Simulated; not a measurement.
Cell and atoms:

```cif
data_structure
_symmetry_space_group_name_H-M 'P 1'
_symmetry_Int_Tables_number 1
_cell_length_a 4.1914
_cell_length_b 4.1914
_cell_length_c 29.9287
_cell_angle_alpha 90.000
_cell_angle_beta 90.000
_cell_angle_gamma 120.000
_cell_volume 455.33
loop_
_atom_site_label
_atom_site_type_symbol
_atom_site_fract_x
_atom_site_fract_y
_atom_site_fract_z
_atom_site_occupancy
Bi1 Bi 0.66667 0.33333 0.73177 1
Bi2 Bi 0.66667 0.33333 0.93490 1
Se1 Se 0.00000 0.00000 0.00000 1
Se2 Se 0.33333 0.66667 0.88238 1
Se3 Se 0.00000 0.00000 0.78429 1
Bi3 Bi 0.33333 0.66667 0.06510 1
Bi4 Bi 0.33333 0.66667 0.26823 1
Se4 Se 0.66667 0.33333 0.33333 1
Se5 Se 0.00000 0.00000 0.21571 1
Se6 Se 0.66667 0.33333 0.11762 1
Bi5 Bi 0.00000 0.00000 0.39844 1
Bi6 Bi 0.00000 0.00000 0.60157 1
Se7 Se 0.33333 0.66667 0.66667 1
Se8 Se 0.66667 0.33333 0.54905 1
Se9 Se 0.33333 0.66667 0.45095 1
```

> Give a crystallographic description of this input.

Chemical formula Bi2Se3. Space group: R-3m (No. 166). Lattice: rhombohedral (trigonal R). One cell contains 6 Bi, 9 Se, 15 atoms in all. Each Bi has six Se in a distorted octahedral arrangement at 2.89 to 3.11 Å. Se takes two kinds of site: 3a with six Bi in a distorted octahedral arrangement at 3.11 Å; 6c with three Bi in a trigonal pyramidal arrangement at 2.89 Å. The contacts within bonding distance build Bi2Se3 layers parallel to (001).

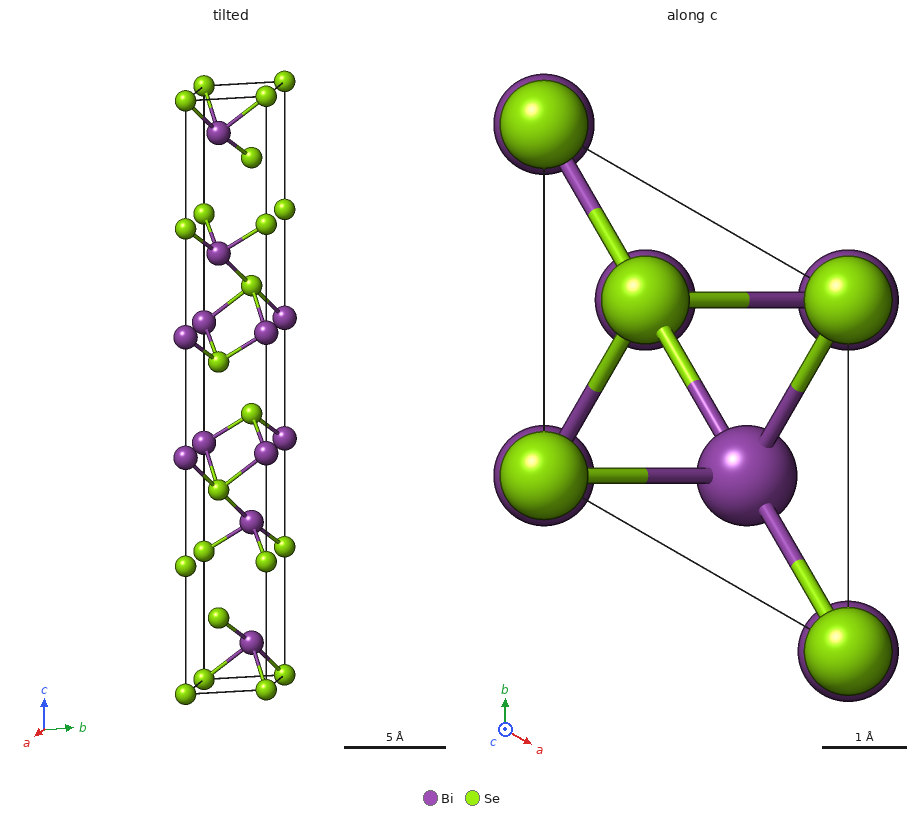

The crystal in a ball-and-stick representation, seen slightly off an axis and along the c axis. Thin lines show the conventional unit cell, with boundary atoms drawn in all their periodic places. Colours: bismuth purple, selenium green.

It goes back to a structure listed in the Materials Project. Earlier steps of the study may have refined or changed the cell and positions. An electronic-structure calculation with the program was run on it.

Timing: the run behind this (5 atoms in its input) took 5.9 s of wall time on 4 threads of Intel Xeon 6975P-C (Granite Rapids), with a peak memory of 0.84 GiB. Command: `dft run input.yaml --threads 4 --pin off --max-ram 10240MiB --backend cpu --events-out ev --progress --plain --runs-dir out`. The host was shared with other jobs. The program was a development build.
